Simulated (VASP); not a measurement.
# Bands of LaCrGe₃ along high-symmetry lines by spin

LaCrGe₃, hexagonal, space group P6₃/mmc (No. 194), a = 6.326 Å and c = 6.176 Å. An r²SCAN+U calculation by VASP (4 × 4 × 4 k-points). The cell of 10 atoms carries a moment of 6.81 μB. Zero is the Fermi level, the same for both spins.

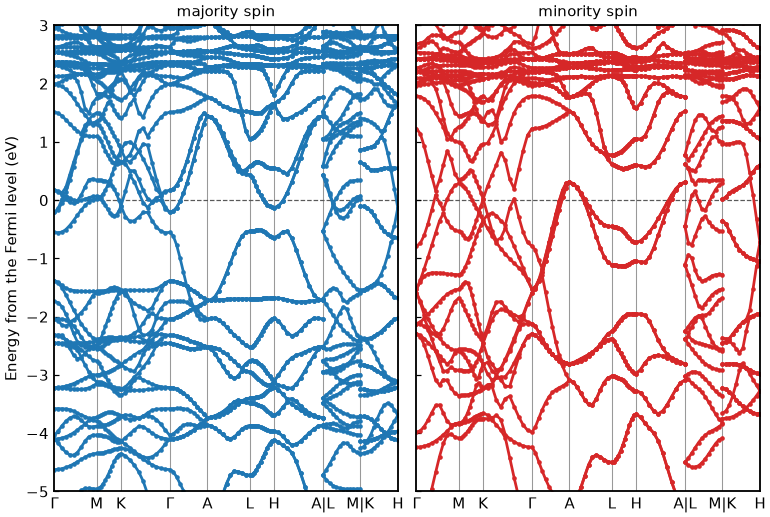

Three majority bands cross the Fermi level. Four minority bands cross the Fermi level. The bands are those of this one magnetic state; whether another order of the moments lies lower isn't tested here. The run leaves out spin–orbit coupling, which splits some of these bands by up to a few tenths of an eV.

Measured cost: 40 min on 8 MPI ranks of AMD EPYC 7R43 (Zen 3), shared host (VASP, SCF and bands, r2SCAN+U, spin-polarised, LaCrGe3, 10 atoms, k-mesh 4×4×4, cutoff 410 eV).
